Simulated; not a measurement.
# Neighbours in WSCl₄, shell by shell

WSCl₄, triclinic, space group P1̄ (No. 2), with a = 6.836 Å, b = 8.282 Å, c = 8.381 Å, α = 101.8°, β = 93.2° and γ = 99.0°. Cell and atoms were relaxed with PBE.

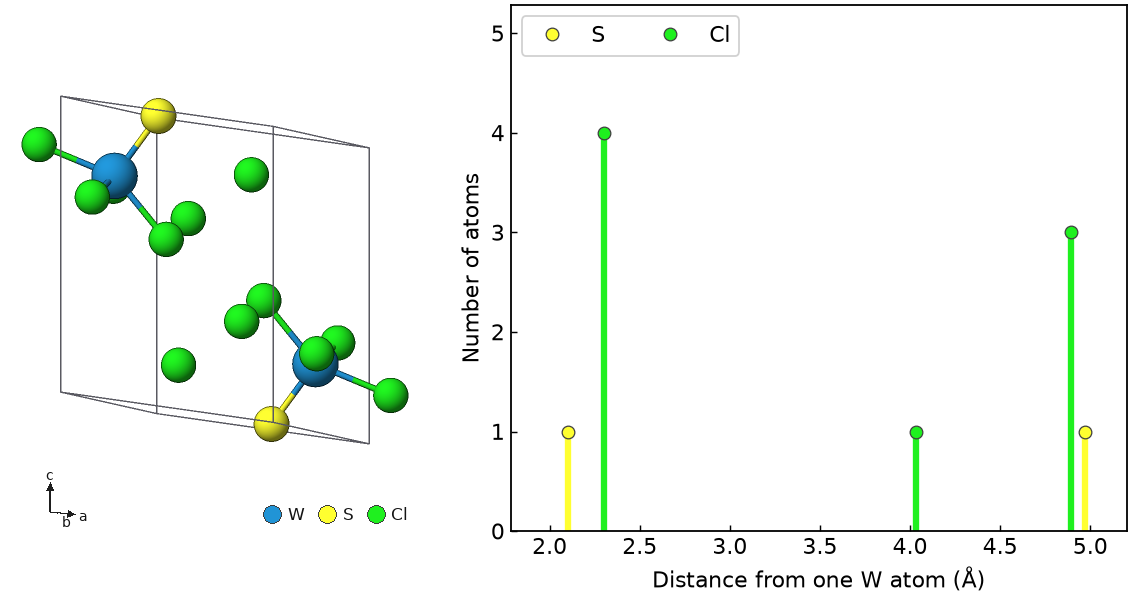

Counting outward from one W, the atoms come in shells: 1 S at 2.10 Å, 4 Cl at 2.30 Å, 1 Cl at 4.03 Å and 3 Cl at 4.89 Å. These are the distances at which a pair distribution function of the crystal peaks.

| distance (Å) | element | atoms |
| --- | --- | --- |
| 2.102 | S | 1 |
| 2.300 | Cl | 4 |
| 4.034 | Cl | 1 |
| 4.891 | Cl | 3 |
| 4.972 | S | 1 |

Whether WSCl₄ takes this structure at room conditions isn't tested here.

The run (cell relaxation, PBE, WSCl4, 12 atoms, k-mesh 4×4×4, cutoff 420 eV) took 2.7 min on 1 thread of Arm Neoverse V2, shared host.
